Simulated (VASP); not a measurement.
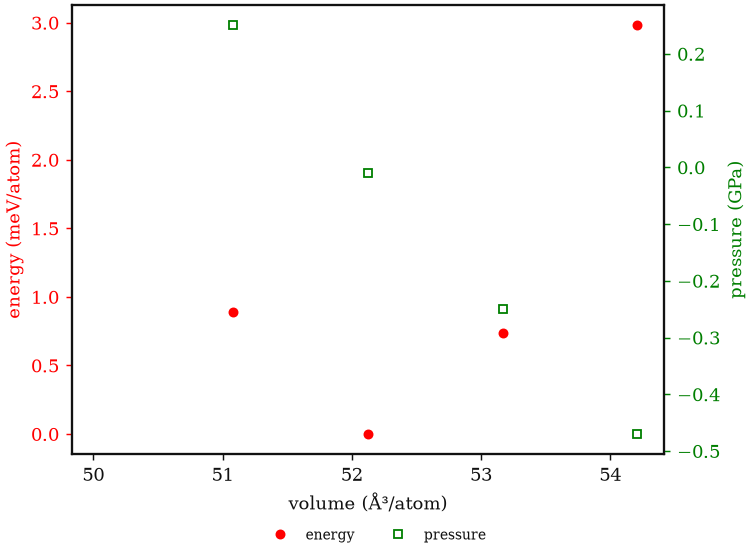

The picture above shows the energy and pressure against volume for Sr, space group Fm-3m (No. 225).

Structure:
```xyz
1
Lattice="0.0000 2.9649 2.9649 2.9649 0.0000 2.9649 2.9649 2.9649 0.0000" Properties=species:S:1:pos:R:3 pbc="T T T"
Sr    0.0000    0.0000    0.0000
```

Computed with VASP 6.6.1: plane-wave DFT, no spin polarisation; energies at scaled volumes of the given cell, shape and fractions fixed, counted from the fit's minimum, third-order Birch-Murnaghan fit. Level: PBE with D3(BJ).

- k mesh: 8×8×8
- occupations: Fermi–Dirac
- smearing width: 0.05 eV
- potentials: VASP PAW PBE potentials, recommended
- wave cutoff: 520 eV

The point at volume 50.04 Å³/atom is left out of the plot. What does the calculation give there?

| volume (Å³/atom) | energy (meV/atom) | pressure (GPa) |
| --- | --- | --- |
| 50.04 | 3.57 | 0.54 |

Time and hardware: 6 timed runs behind this (PBE+D3(BJ) equation of state) took 4.3 to 22 s of wall time each (median 4.4 s), on one MPI rank of Intel Xeon 6975P-C (Granite Rapids). Launch command: `mpirun -np 1 vasp_std > vasp.out`. The hosts were shared, so the times are rough.
